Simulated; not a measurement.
# k-point convergence of GW for Ga2Se3 (Cc)

How dense a mesh does GW need for Ga2Se3 (Cc), and how does the time grow?

Calculated with an electronic-structure code; G0W0 on LDA, plane waves, PAW; PAW set soft_1.

**1. The starting structure**

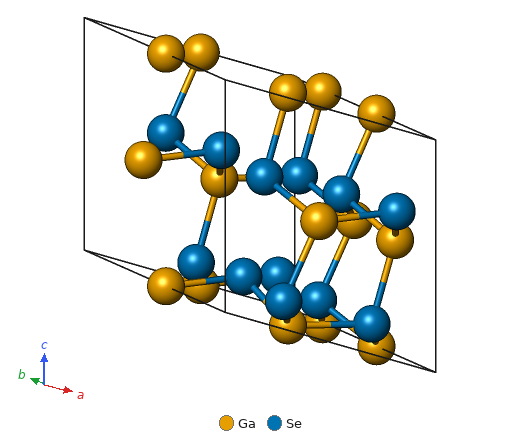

Start, viewed slightly off an axis; gallium orange, selenium blue. This picture shows the conventional cell, with its axes. Bonds to atoms that aren't drawn are left out. Some periodic images of atoms are drawn too.

The cell and positions come from the Crystallography Open Database and are kept as given unless a step says otherwise.

**2. The 2×2×2 mesh**

Now the one-shot GW correction: screening in the RPA, then the self-energy of the levels asked for. This step takes PAW set soft_1 files.

Contents of input.yaml:

```yaml
crystal:
  lattice:
    - [3.33, -5.825, 0.0]
    - [3.33, 5.825, 0.0]
    - [-2.0713146338, 0.0, 6.3297121331]
  atoms:
    - { symbol: Ga, position: [0.2131, 0.7267, 0.9967] }
    - { symbol: Ga, position: [0.7267, 0.2131, 0.4967] }
    - { symbol: Ga, position: [0.5798, 0.4202, 0.0] }
    - { symbol: Ga, position: [0.4202, 0.5798, 0.5] }
    - { symbol: Se, position: [0.6161, 0.1017, 0.1073] }
    - { symbol: Se, position: [0.1017, 0.6161, 0.6073] }
    - { symbol: Se, position: [0.2504, 0.414, 0.1116] }
    - { symbol: Se, position: [0.414, 0.2504, 0.6116] }
    - { symbol: Se, position: [0.9481, 0.7895, 0.1368] }
    - { symbol: Se, position: [0.7895, 0.9481, 0.6368] }
kpoints:
  mp_grid: { grid: [2, 2, 2] }
hamiltonian:
  xc: lda
  pseudopotentials: { kind: paw, paw: { folder: soft_1 }, xc_functional: pbe }
scf:
  occupations: { method: fixed }
gw:
  n_empty_bands: 557
  ecut_chi: 100
  qp_bands: [v3, c3]
  qp_kpoints: band_edges
  screening: { model: contour_deformation }
```

Run with:

```bash
> dft run input.yaml --threads 4 --pin off --max-ram 138240MiB --backend cuda --events-out ev --progress --plain --runs-dir out --devices 1 --max-vram 26GiB
```

Numbers of over 12 decimals in the logs are rounded to 6 here.

The program printed:

```text
GPUs: using 1 of 1 available (devices: 1).
Engine: dft, x86_64-unknown-linux-gnu
Pseudopotentials: kind: paw
Pseudopotential: Ga, paw, valence charge 13, recommended cutoff 420 eV (normal), soft_1/Ga.paw
Pseudopotential: Se, paw, valence charge 16, recommended cutoff 420 eV (normal), soft_1/Se.paw
Functional definition: SPW92
  exchange = slater_x
  correlation = pw_c
concurrent solve slots: 3 of 4 are kept, ahead of what memory takes: no pass of the eigensolver takes more rounds on 3
device memory: the entry about to start is reckoned to put 4.4 GiB on a device that reports 43.5 GiB free (of which the cap on the GPU budget leaves the run 26.0 GiB)
GPU FFT provider: cuFFT
GPU libraries: cuBLAS 13.8.2, cuFFT 12.4.0, cuSOLVER 12.3.4
Crystal: 10 atoms, lattice volume = 245.558 Å³
Basis set: ecut = 420 eV, 4803 PW (Γ)
Bands: 89, of which v1, the nominal top of the filled ones, is band 74 counted from 1 (73 counted from 0)
Symmetry: 2 space group operations
Space group: Cc (ITA 9), of the structure as read, at distance tolerance 6.3e-5 Å
k-points: 6 of 8
Non-local potential: Ga, projectors of the file, l = 0: 2, l = 1: 2, l = 2: 3, l = 3: 1
Non-local potential: Se, projectors of the file, l = 0: 2, l = 1: 2, l = 2: 3, l = 3: 1
PAW form: soft (Blöchl's): semilocal exchange-correlation on the pseudo side does not see the compensation charge
PAW frozen core: Ga, regenerated for the run's functional, and the local potential with it (the file was generated under x = pbe(κ = 0.804, μ = 0.219515), c = pbe(β = 0.066725))
PAW frozen core: Se, regenerated for the run's functional, and the local potential with it (the file was generated under x = pbe(κ = 0.804, μ = 0.219515), c = pbe(β = 0.066725))
PAW one-centre angular grid: Ga, 590 points (default); XC on 64 Gauss nodes
PAW one-centre angular grid: Se, 590 points (default); XC on 64 Gauss nodes
Initial density: superposition of atomic densities (chi_scale 0.1, normalization cell, long waves kept (reshape's long-wave potential 0.06 eV rms))
Initial wavefunctions: pseudopotential atomic-orbital guess
GPU buffer pool allocated for 91125 grid points (all kernels)
GPU transforms: local potential and band sums: pruned to the plane-wave sphere, on 45×45×45
Functional: x = slater, c = lda
SCF iter   1: F=—  HF=-47135.057170 eV  |F-HF|=—  |Δ(HF+E_count)|=         —  Δρ=5.39e-2  dr2=6.34e0  ethr=3.10e-3  ⟨swp⟩=4.3  Hψ=1639  notcnv=0  defer=77
preconditioner: auto → Resta (q_TF=auto, 2.508 Å⁻¹)  ε∞=3.1  [insulator: Δε(μ)=0.953 eV  Ē_g=15.196 eV  n_scr=64 (ndim 8)  ℏωp=22.2 eV  f_vac=0.016  ε∞_Penn≈3.1]
SCF iter   2: F=—  HF=-47133.235446 eV  |F-HF|=—  |Δ(HF+E_count)|=    1.82e0  Δρ=2.22e-2  dr2=8.97e-1  ethr=3.10e-3  ⟨swp⟩=2.0  Hψ=908  notcnv=0  defer=68
SCF iter   3: F=—  HF=-47132.787217 eV  |F-HF|=—  |Δ(HF+E_count)|=   4.48e-1  Δρ=9.70e-3  dr2=1.81e-1  ethr=6.06e-4  ⟨swp⟩=2.0  Hψ=751  notcnv=0  defer=73
SCF iter   4: F=—  HF=-47132.696232 eV  |F-HF|=—  |Δ(HF+E_count)|=   9.10e-2  Δρ=2.08e-3  dr2=1.22e-2  ethr=1.23e-4  ⟨swp⟩=2.3  Hψ=749  notcnv=0  defer=78
SCF iter   5: F=—  HF=-47132.699741 eV  |F-HF|=—  |Δ(HF+E_count)|=   3.51e-3  Δρ=6.33e-4  dr2=1.32e-3  ethr=8.25e-6  ⟨swp⟩=2.0  Hψ=746  notcnv=0  defer=78
SCF iter   6: F=—  HF=-47132.699881 eV  |F-HF|=—  |Δ(HF+E_count)|=   1.40e-4  Δρ=1.57e-4  dr2=1.02e-4  ethr=8.92e-7  ⟨swp⟩=2.0  Hψ=926  notcnv=0  defer=78
SCF iter   7: F=—  HF=-47132.699832 eV  |F-HF|=—  |Δ(HF+E_count)|=   4.91e-5  Δρ=6.76e-5  dr2=1.00e-5  ethr=6.88e-8  ⟨swp⟩=2.0  Hψ=914  notcnv=0  defer=64
SCF iter   8: F=—  HF=-47132.699845 eV  |F-HF|=—  |Δ(HF+E_count)|=   1.25e-5  Δρ=2.14e-5  dr2=1.71e-6  ethr=6.79e-9  ⟨swp⟩=2.0  Hψ=978  notcnv=0  defer=64
SCF iter   9: F=—  HF=-47132.699844 eV  |F-HF|=—  |Δ(HF+E_count)|=   2.11e-7  Δρ=6.82e-6  dr2=1.09e-7  ethr=1.16e-9  ⟨swp⟩=2.0  Hψ=794  notcnv=0  defer=64
[...]
NSCF: frozen V_eff on 6 k-points
G₀W₀ screening: q 1/6
[... further progress lines ...]
device memory: the entry about to start is reckoned to put 1.4 GiB on a device that reports 50.0 GiB free (of which the cap on the GPU budget leaves the run 26.0 GiB)
NSCF: frozen V_eff on 1 k-points
device memory: the entry about to start is reckoned to put 1.4 GiB on a device that reports 50.0 GiB free (of which the cap on the GPU budget leaves the run 26.0 GiB)
NSCF: frozen V_eff on 1 k-points
device memory: the entry about to start is reckoned to put 1.4 GiB on a device that reports 50.0 GiB free (of which the cap on the GPU budget leaves the run 26.0 GiB)
NSCF: frozen V_eff on 1 k-points
SCF converged after 10 iterations
Free energy (F): -47132.699844 eV
Harris-Foulkes:  -47132.699844 eV  (|F-HF|=4.51e-10)
Internal energy: -47132.699844 eV  (E = F + TS)
E sigma→0 (E₀):  -47132.699844 eV
Fermi energy:    6.523452 eV
--- Per-component energies (eV) ---
  E_band       = -2747.432410
  E_kinetic    = 1114.520836
  E_local      = -23004.440634  (includes V_loc(G=0)·N_el)
  E_nonlocal   = -2465.098676
  E_hartree    = 12593.875420
  E_xc         = -758.751613
  E_vxc        = -766.461892  (∫ρ·V_xc dr)
  E_paw        = -19941.185069  (= ΣΔE_a)
  E_vpaw       = -2813.701982  (= ΣTr[D̂ρ^β])
  E_aug_tail   = -0.003135  (compensation charges beyond the density's cutoff)
  E_ewald      = -14691.835058
  E_core_change = 20.218085  (= ΣΔE_core)
  E_smearing   = -0.000000  (= −TS)
  E_closure    = -0.000000  (closes the sum)
  Σ components = -47132.699844   (vs F -47132.699844, Δ=0.00e0)
--- Band table (eV; the first three rows and the last of 6) ---
  k-point 0: bands = [... 70 lower, 5.5340, 6.0110, 6.3323, 6.5235, 7.5012, 8.1169, 8.9130, 9.3768, ... 11 higher]
  k-point 1: bands = [... 70 lower, 5.5777, 5.5777, 6.1077, 6.1077, 8.5353, 8.5353, 9.1811, 9.1811, ... 11 higher]
  k-point 2: bands = [... 70 lower, 4.8549, 5.0578, 5.5858, 6.3303, 8.8471, 9.0005, 9.1041, 9.6574, ... 11 higher]
  k-point 5: bands = [... 70 lower, 4.7636, 4.7636, 5.6638, 5.6638, 9.0590, 9.0590, 9.2421, 9.2421, ... 11 higher]
--- G₀W₀: contour deformation, 7 samples at zero and on the imaginary axis and 1 off it, 8 q-points, 557 empty bands' worth ---
  eigenvalues of the whole cell's RPA ε∞ on this k-mesh (on a slab, of 1 + 4πα/V) = 13.1697, 15.1632, 20.5137; static W/v taken at q = 0 is 0.062206
  bands read: the sum over 631 bands ends inside a degenerate multiplet in 2 slots, whose members it reads at an even weight; the widest, k=1: bands 631 to 632 (counted from 1) at 1/2 each
  gw.qp_kpoints: band_edges: 6 of 6 stored k-points solved, in 1 pass; an edge of the gap read off the rows below is read off those points alone
    ik  band        ε_KS         Σx   Σc(E_QP)       V_xc       Z   E_QP_lin       E_QP  E_QP is
     0    72      6.0110   -18.5813     1.9168   -16.3620  0.7322     5.7048     5.7086  root
     0    73      6.3323   -18.2063     1.9782   -15.9099  0.7265     6.0097     6.0142  root
     0    74      6.5235   -18.0978     2.0345   -15.7292  0.7242     6.1843     6.1894  root
     0    75      7.5012   -10.3650    -3.8674   -14.8601  0.7525     8.1492     8.1289  root
     0    76      8.1169    -9.6685    -3.9631   -14.2182  0.7513     8.7210     8.7036  root
     0    77      8.9130    -8.3606    -4.1898   -13.0355  0.7502     9.4097     9.3981  root
     1    72      5.5777   -18.1804     2.0332   -15.8281  0.7280     5.2542     5.2586  root
     1    73      6.1077   -17.8183     2.1344   -15.3366  0.7202     5.7546     5.7605  root
     1    74      6.1077   -17.8183     2.1344   -15.3366  0.7202     5.7546     5.7605  root
     1    75      8.5353   -10.0304    -4.1081   -14.7685  0.7473     9.1874     9.1653  root
     1    76      8.5353   -10.0304    -4.1081   -14.7685  0.7473     9.1874     9.1653  root
     1    77      9.1811    -9.0808    -4.1968   -13.7932  0.7462     9.7095     9.6966  root
     2    72      5.0578   -17.6925     2.1299   -15.2419  0.7199     4.7319     4.7372  root
     2    73      5.5858   -17.2632     2.1813   -14.7424  0.7119     5.2401     5.2464  root
[...]
5    73      5.6638   -17.0760     2.3019   -14.4064  0.7073     5.2887     5.2961  root
     5    74      5.6638   -17.0760     2.3019   -14.4064  0.7073     5.2887     5.2961  root
     5    75      9.0590    -9.4033    -4.1140   -14.0673  0.7474     9.6247     9.6090  root
     5    76      9.0590    -9.4033    -4.1140   -14.0673  0.7474     9.6247     9.6090  root
     5    77      9.2421   -10.3396    -4.1430   -15.0617  0.7405     9.8391     9.8213  root
```

Elapsed: 14 s, on 1 × NVIDIA H100 80GB HBM3 (shared by 3 runs) with 4 threads of AMD EPYC 7R13 (Zen 3), shared host; peak memory 1.8 GiB.

This step gave:

```yaml
bands_summed: 631
rpa_eps_infinity_on_this_mesh_eigenvalues: 13.17, 15.16, 20.51
plane_waves_in_the_screening_matrix: 577
q_points_in_the_mesh: 8
g0w0_gap_on_the_mesh: 1.939 eV
k_of_the_valence_top: 0, 0, 0
k_of_the_conduction_bottom: 0, 0, 0
starting_gap_on_the_mesh: 0.9778 eV
z_at_the_valence_top: 0.7242
z_at_the_conduction_bottom: 0.7525
least_direct_g0w0_gap_on_the_computed_points: 1.939 eV
```

The gap on the mesh goes from 0.98 eV to 1.94 eV, a correction of +0.96 eV. Between the two edge states, bare exchange in place of the xc potential would open the gap by 6.86 eV, and correlation takes back 5.90 eV.

**3. The 4×4×2 mesh**

A second mesh at equal bands and cutoff isolates the sampling error.

Changes to input.yaml since step 2:

```diff
@@ -17,3 +17,3 @@
 kpoints:
-  mp_grid: { grid: [2, 2, 2] }
+  mp_grid: { grid: [4, 4, 2] }
 hamiltonian:
```

The program printed:

```text
GPUs: using 1 of 1 available (devices: 1).
[...]
GPU FFT provider: cuFFT
GPU libraries: cuBLAS 13.8.2, cuFFT 12.4.0, cuSOLVER 12.3.4
Crystal: 10 atoms, lattice volume = 245.558 Å³
Basis set: ecut = 420 eV, 4803 PW (Γ)
Bands: 89, of which v1, the nominal top of the filled ones, is band 74 counted from 1 (73 counted from 0)
[... 1 set-up line as in the run before ...]
[...]
k-points: 14 of 32 (time reversal used)
[...]
GPU buffer pool allocated for 91125 grid points (all kernels)
[...]
SCF iter   1: F=—  HF=-47135.262530 eV  |F-HF|=—  |Δ(HF+E_count)|=         —  Δρ=5.36e-2  dr2=6.36e0  ethr=3.10e-3  ⟨swp⟩=4.7  Hψ=3829  notcnv=0  defer=179
[...]
SCF iter  10: F=-47132.901070 eV  HF=-47132.901070 eV  |F-HF|=9.31e-10  |Δ(HF+E_count)|=   4.85e-8  Δρ=2.41e-6  dr2=1.30e-8  ethr=6.76e-11  ⟨swp⟩=9.9  Hψ=5780  notcnv=0
SCF 1 converged in 10 iterations: F = -47132.901070 eV  dr2 = 1.30e-8
[...]
0    72      5.9984   -18.3050     1.6062   -16.3607  0.7485     5.6567     5.6603  root
     0    73      6.3196   -17.9531     1.6863   -15.9094  0.7425     5.9578     5.9621  root
     0    74      6.5120   -18.0050     1.8844   -15.7317  0.7381     6.1177     6.1232  root
     0    75      7.4958   -10.7497    -3.4399   -14.8645  0.7721     8.1884     8.1707  root
     0    76      8.1128    -9.9669    -3.6172   -14.2263  0.7706     8.7710     8.7551  root
     0    77      8.9081    -8.4803    -4.0065   -13.0440  0.7678     9.4774     9.4653  root
     1    72      5.5658   -17.9903     1.7959   -15.8295  0.7439     5.1963     5.2008  root
     1    73      6.0955   -17.6461     1.9151   -15.3375  0.7354     5.6961     5.7019  root
[...]
12    74      6.3456   -17.7341     1.9558   -15.3783  0.7349     5.9396     5.9456  root
    12    75      8.0599   -10.3196    -3.6853   -14.6675  0.7685     8.7401     8.7224  root
    12    76      8.3221    -8.9555    -3.7706   -13.2724  0.7702     8.8792     8.8684  root
    12    77      8.6438    -7.3570    -3.7440   -11.5217  0.7791     9.0700     9.0644  root
[key lines of the parts left out:]
SCF converged after 10 iterations
Free energy (F): -47132.901070 eV
Fermi energy:    6.512024 eV
```

The job ended after 63 s (1 × NVIDIA H100 80GB HBM3 (shared by 3 runs) with 4 threads; peak memory 2.7 GiB).

Numbers from this step:

```yaml
bands_summed: 631
rpa_eps_infinity_on_this_mesh_eigenvalues: 8.686, 9.210, 11.66
plane_waves_in_the_screening_matrix: 577
q_points_in_the_mesh: 32
g0w0_gap_on_the_mesh: 2.048 eV
k_of_the_valence_top: 0, 0, 0
k_of_the_conduction_bottom: 0, 0, 0
starting_gap_on_the_mesh: 0.9838 eV
z_at_the_valence_top: 0.7381
z_at_the_conduction_bottom: 0.7721
least_direct_g0w0_gap_on_the_computed_points: 2.048 eV
```

Against the run with 2×2×2 mesh, 557 empty bands, screening to 100 eV, PAW set soft_1 files, the gap moves by +0.11 eV.

**4. The 4×4×4 mesh**

Changes to input.yaml since step 3:

```diff
@@ -17,3 +17,3 @@
 kpoints:
-  mp_grid: { grid: [4, 4, 2] }
+  mp_grid: { grid: [4, 4, 4] }
 hamiltonian:
```

The program printed:

```text
GPUs: using 1 of 1 available (devices: 1).
[...]
GPU FFT provider: cuFFT
GPU libraries: cuBLAS 13.8.2, cuFFT 12.4.0, cuSOLVER 12.3.4
Crystal: 10 atoms, lattice volume = 245.558 Å³
Basis set: ecut = 420 eV, 4803 PW (Γ)
Bands: 89, of which v1, the nominal top of the filled ones, is band 74 counted from 1 (73 counted from 0)
[... 1 set-up line as in the run before ...]
[...]
k-points: 24 of 64 (time reversal used)
[...]
1    73      6.0953   -17.7041     1.7892   -15.5304  0.7439     5.7066     5.7107  root
[...]
21    74      6.3406   -17.6726     1.8818   -15.3801  0.7415     5.9251     5.9299  root
    21    75      8.0604   -10.3968    -3.5893   -14.6680  0.7766     8.7539     8.7423  root
    21    76      8.3220    -8.9725    -3.7286   -13.2692  0.7773     8.8979     8.8901  root
    21    77      8.6441    -7.3458    -3.7344   -11.5222  0.7856     9.0904     9.0861  root
[key lines of the parts left out:]
SCF converged after 10 iterations
Free energy (F): -47132.929497 eV
Fermi energy:    6.506640 eV
```

Wall time 3.1 min (1 × NVIDIA H100 80GB HBM3 (shared by 3 runs) with 4 threads); peak memory 3.9 GiB.

Numbers from this step:

| Property | Result |
| --- | --- |
| bands summed | 631 |
| RPA ε∞ on this mesh (eigenvalues) | 8.307, 8.529, 9.663 |
| plane waves in the screening matrix | 577 |
| G0W0 gap on the mesh | 2.076 eV |
| k of the valence top | 0, 0, 0 |
| k of the conduction bottom | 0, 0, 0 |
| starting gap on the mesh | 0.9896 eV |
| least direct G0W0 gap on the computed points | 2.076 eV |

Against the run with 4×4×2 mesh, 557 empty bands, screening to 100 eV, PAW set soft_1 files, the gap moves by +0.03 eV.

**5. The meshes together**

Times are wall times on 1 × NVIDIA H100 80GB HBM3 (shared by 3 runs) with 4 threads of AMD EPYC 7R13 (Zen 3), shared host, good to a factor of about two.

```csv
mesh,points,irreducible,start (eV),G0W0 (eV),shift (eV),RPA ε∞ (mean),time
2×2×2,8,6,0.978,1.939,+0.962,16.28,14 s
4×4×2,32,14,0.984,2.048,+1.064,9.85,63 s
4×4×4,64,24,0.990,2.076,+1.087,8.83,3.1 min
```

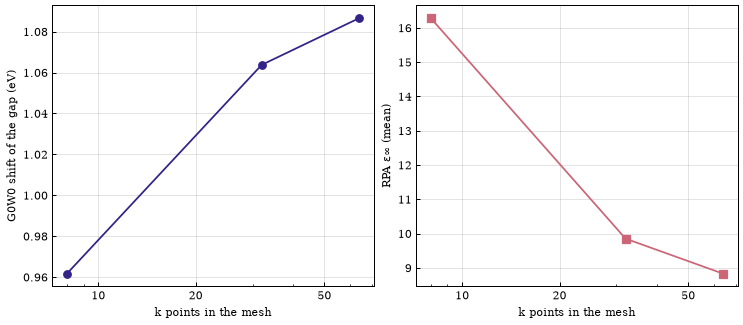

Shift and screening against the mesh.

**6. Results**

```
2×2×2    : 1.939 eV (shift +0.962)
4×4×2    : 2.048 eV (shift +1.064)
4×4×4    : 2.076 eV (shift +1.087)
settings : LDA start, 557 empty bands, 100 eV
```

What this shows: The shift is +0.96 eV on 2×2×2 and +1.09 eV on 4×4×4; the last step moves it by +0.023 eV. The RPA ε∞ (mean) ranges from 8.83 to 16.28 and ends at 8.83; the coarsest mesh overstates it. From 8 to 64 points the time grows 13-fold. Bands and cutoff are modest here, so the values stand off the basis limit. The many-body steps are scalar-relativistic: spin-orbit coupling is not in them.

[Paths, hosts, dates, memory and timing lines, banners, echoed tables and standing remarks are left out of the program output.]

[Logs are printed without paths, hosts, clocks, repeated set-up lines and the standing remarks that a program may print on its own settings, such as how far it seeks lower states.]

[Runs of the session that timed out or met a known fault of the program may be left out.]

[Cells called generated may have been cut or substituted from an entry of the Crystallography Open Database or the Materials Project.]

[Hosts, paths, dates, database ids (printed as entryN), source tags and the programs' standing remarks are cut or masked in the printed files.]
